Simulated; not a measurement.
# EuH3Pd: which magnetic order is lowest, part 2 of 2

A self-consistent run ends on one state, which hangs on the start. Several orders of EuH3Pd are therefore started and their energies compared.

Plane-wave spin-polarised DFT; first run at PBE with U = 6 eV on Eu f; each input names its own settings.

So far, largest site moment (μB): step 2 (start 1: ferro +) 6.81; step 3 (start 2: antiferro q=(1/2,1/2,1/2) +−) 6.80.

### 4. Run 3 (antiferro q=(0,1/2,1/2) +−)

Level of this step: PBE with U = 6 eV on Eu f; plane-wave spin-polarised DFT, collinear, default PAW files, self-consistent single point.

A self-consistent run from these starting moments shows which magnetic state they lead to.

The cell is doubled to 10 atoms to hold this order.

This run holds the same structure in another cell (a 7.600 → 3.800 Å, b 5.374 → 7.600 Å, α 60.0 → 45.0°, β 45.0 → 90.0°, γ 45.0 → 90.0°).

Input file input.yaml:

```yaml
crystal:
  lattice:
    - [3.8001, 0.0, 0.0]
    - [0.0, 7.6002, 0.0]
    - [0.0, 3.8001, 3.8001]
  atoms:
    - { symbol: Eu, position: [0.5, 0.0, 0.5], spin: 7.0 }
    - { symbol: Eu, position: [0.5, 0.5, 0.5], spin: -7.0 }
    - { symbol: H, position: [0.5, 0.0, 0.0] }
    - { symbol: H, position: [0.5, 0.5, 0.0] }
    - { symbol: H, position: [0.0, 0.25, 0.0] }
    - { symbol: H, position: [0.0, 0.75, 0.0] }
    - { symbol: H, position: [0.0, 0.75, 0.5] }
    - { symbol: H, position: [0.0, 0.25, 0.5] }
    - { symbol: Pd, position: [0.0, 0.0, 0.0] }
    - { symbol: Pd, position: [0.0, 0.5, 0.0] }
magnetization:
  spin_polarized: true
kpoints:
  mp_grid: { grid: [10, 5, 10] }
hamiltonian:
  xc: pbe
  hubbard:
    sites: [{ species: Eu, l: f, u_eff: 6.0 }]
    projectors: ortho-atomic
scf:
  occupations: { method: fermi_dirac, width: 0.15 }
  lower_state_search: "off"
checkpoint:
  write: ground.run
  compress: false
  write_wavefunctions: false
  write_every: 100000
```

Launch:

```
$ dft run input.yaml --threads 4 --pin off --max-ram 8192MiB --backend cpu --events-out ev --progress --plain --runs-dir out
```

Numbers of over 12 decimals in the logs are rounded to 6 here.

Output:

```text
[...]
Crystal: 10 atoms, lattice volume = 109.753 Å³
Basis set: ecut = 420 eV, 2101 PW (Γ)
Bands: 55, of which v1, the nominal top of the filled ones, is band 38 counted from 1 (37 counted from 0)
Symmetry: 16 space group operations
[...]
k-points: 72 of 500
[...]
Starting moments: Σ|m| = 14 μB on 2 of 10 sites
[...]
k-point 1 ↑: bands = [... 34 lower, 11.4223, 11.4305, 11.7606, 14.3998, 14.5828, 15.3532, 17.3377, 17.3891, ... 14 higher]
  k-point 2 ↑: bands = [... 34 lower, 11.4538, 11.4708, 12.7540, 13.5774, 14.5304, 15.3185, 16.6354, 16.6869, ... 14 higher]
  k-point 71 ↓: bands = [... 34 lower, 11.4141, 11.4164, 11.4988, 12.2936, 12.5146, 15.8035, 16.2225, 16.5846, ... 14 higher]
Occupation matrices written to <dir>
[key lines of the parts left out:]
SCF converged after 14 iterations (12 of them on 55 bands)
Magnetization: 0.0000 μB (38.0000 up, 38.0000 down)
Free energy (F): -31578.581150 eV
Fermi energy:    13.461088 eV
```

Run time: 15 s. Hardware: 4 threads of Arm Neoverse V2, shared host; peak memory 0.98 GiB.

Site moment by atom:

```csv
atom,site moment (μB)
Eu1,6.80
Eu2,-6.80
H3,0.00
H4,0.00
H5,0.00
H6,0.00
H7,0.00
H8,0.00
Pd9,0.00
Pd10,0.00
```

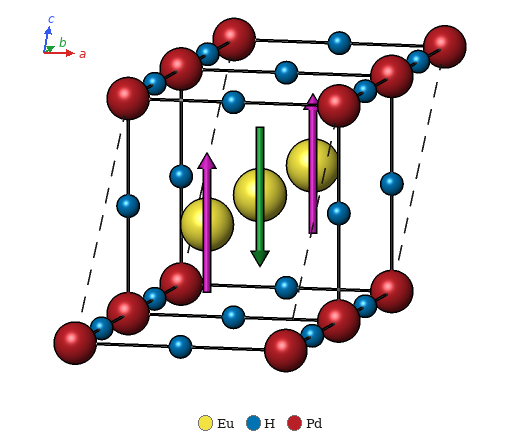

Site moment as arrows, the longest 6.80 μB. Up and down stand for the sign. Arrows give size and sign along the axis of quantisation, drawn up and down the page. The two directions have two colours. Some periodic images of atoms are drawn too.

The run ends antiferromagnetic, with moments up to 6.80 μB, 1.45 meV an atom above the first run in free energy.

### 5. Order 4, typed as antiferro q=(0,0,1/2) +−

A self-consistent run from these starting moments shows which magnetic state they lead to.

The cell is doubled to 10 atoms to hold this order.

This run holds the same structure in another cell (b 7.600 → 3.800 Å, c 5.374 → 7.600 Å, α 45.0 → 90.0°).

input.yaml, the sections that differ from step 4:

```yaml
crystal:
  lattice:
    - [3.8001, 0.0, 0.0]
    - [0.0, 3.8001, 0.0]
    - [0.0, 0.0, 7.6002]
  atoms:
    - { symbol: Eu, position: [0.5, 0.5, 0.25], spin: 7.0 }
    - { symbol: Eu, position: [0.5, 0.5, 0.75], spin: -7.0 }
    - { symbol: H, position: [0.5, 0.0, 0.0] }
    - { symbol: H, position: [0.5, 0.0, 0.5] }
    - { symbol: H, position: [0.0, 0.5, 0.0] }
    - { symbol: H, position: [0.0, 0.5, 0.5] }
    - { symbol: H, position: [0.0, 0.0, 0.25] }
    - { symbol: H, position: [0.0, 0.0, 0.75] }
    - { symbol: Pd, position: [0.0, 0.0, 0.0] }
    - { symbol: Pd, position: [0.0, 0.0, 0.5] }
kpoints:
  mp_grid: { grid: [10, 10, 5] }
# magnetization, hamiltonian, scf, checkpoint: as in step 4
```

Output:

```text
[...]
Crystal: 10 atoms, lattice volume = 109.753 Å³
Basis set: ecut = 420 eV, 2153 PW (Γ)
Bands: 55, of which v1, the nominal top of the filled ones, is band 38 counted from 1 (37 counted from 0)
Symmetry: 16 space group operations
[...]
k-points: 63 of 500
[...]
Starting moments: Σ|m| = 14 μB on 2 of 10 sites
[...]
k-point 1 ↑: bands = [... 34 lower, 11.5440, 11.5640, 14.2109, 14.4157, 14.8849, 15.5125, 15.5125, 16.9105, ... 14 higher]
  k-point 2 ↑: bands = [... 34 lower, 11.5416, 12.4135, 13.5819, 14.2445, 14.8843, 15.8976, 15.8976, 16.8255, ... 14 higher]
  k-point 62 ↓: bands = [... 34 lower, 11.3867, 11.3971, 11.4241, 11.4788, 11.4788, 15.8340, 15.9817, 17.1496, ... 14 higher]
Occupation matrices written to <dir>
[key lines of the parts left out:]
SCF converged after 19 iterations (17 of them on 55 bands)
Magnetization: 0.0000 μB (38.0000 up, 38.0000 down)
Free energy (F): -31578.583386 eV
Fermi energy:    13.457816 eV
```

Elapsed: 14 s, on 4 threads; peak memory 0.9 GiB.

The run ends antiferromagnetic, with moments up to 6.80 μB, 1.22 meV an atom above the first run in free energy.

### 6. The states side by side

Lowest of the starts tried; no proof of the ground state. Ranking, by row:

```csv
typed order,final state,order kept,energy over the lowest (meV an atom),energy (meV a magnetic atom),largest moment (μB),net moment (μB a cell),atoms
ferro +,ferromagnetic,yes,0,0,6.808,7.075,5
"antiferro q=(0,0,1/2) +-",antiferromagnetic,yes,1.225,6.125,6.803,0,10
"antiferro q=(0,1/2,1/2) +-",antiferromagnetic,yes,1.449,7.243,6.802,0,10
"antiferro q=(1/2,1/2,1/2) +-",antiferromagnetic,yes,2.265,11.33,6.799,0,10
```

### 7. Do the couplings give these energies?

Couplings from a run on the lowest state (constrained moments), the nearest shells, then any above a tenth of the largest J:

```csv
pair,distance (Å),mean J (meV),range within the shell (meV)
Eu–Eu,3.80,0.819,0
Eu–Eu,5.37,0.0506,0
Eu–Eu,6.58,0.109,0
Eu–Eu,7.60,2.1e-4,0
Eu–Eu,8.50,0.00259,0
Eu–Eu,9.31,0.00639,0
```

With E = −Σ J e·e over ordered pairs, summed pair by pair out to 10.75 Å, the orders cost (meV a magnetic atom):

```csv
typed order,self-consistent,from the couplings
ferro +,0.0,0.0
"antiferro q=(0,0,1/2) +-",6.1,6.1
"antiferro q=(0,1/2,1/2) +-",7.2,7.6
"antiferro q=(1/2,1/2,1/2) +-",11.3,11.7
```

### 8. What came out

| Quantity | Value |
| --- | --- |
| lowest state found | ferromagnetic (typed ferro +) |
| largest site moment in that state | 6.81 μB |
| net moment a cell in that state | 7.08 μB |
| next state | antiferromagnetic, 6.12 meV a magnetic atom higher |

In words: Of the runs that finished, the ferromagnetic state from the start «ferro +» lies lowest, with moments up to 6.81 μB, 6.1 meV a magnetic atom below the next, an antiferromagnetic state. The moments on Eu change by no more than 1 % between the orders, so they keep their size. The couplings rank the orders as the self-consistent runs do; the largest miss is 0.407 meV, on an order at 7.24 meV.

To bear in mind: Only free energies at a smearing of 0.15 eV are compared; with states at the Fermi level the differences shift at zero width. Only 4 distinct collinear end states were compared; further patterns, canted and longer-period orders are not in the ranking. The cell is a database entry; whether it is the phase that this substance takes at low temperature was not checked, so the results belong to this structure alone. The program's own search for lower states was off in the run that this rests on. The 4f shell is half filled, so it carries no orbital moment to first order.

[Logs and program files are shortened in this print: banners, set-up blocks, solver, clock and traceback lines can be left out without a mark of their own.]

[Logs are printed without paths, hosts, clocks, repeated set-up lines and the standing remarks that a program may print on its own settings, such as how far it seeks lower states.]

[Hosts, paths, dates, database ids (printed as entryN), source tags and the programs' standing remarks are cut or masked in the printed files.]

[Where a cell is said to come from a database of computed structures, the database is the Materials Project.]
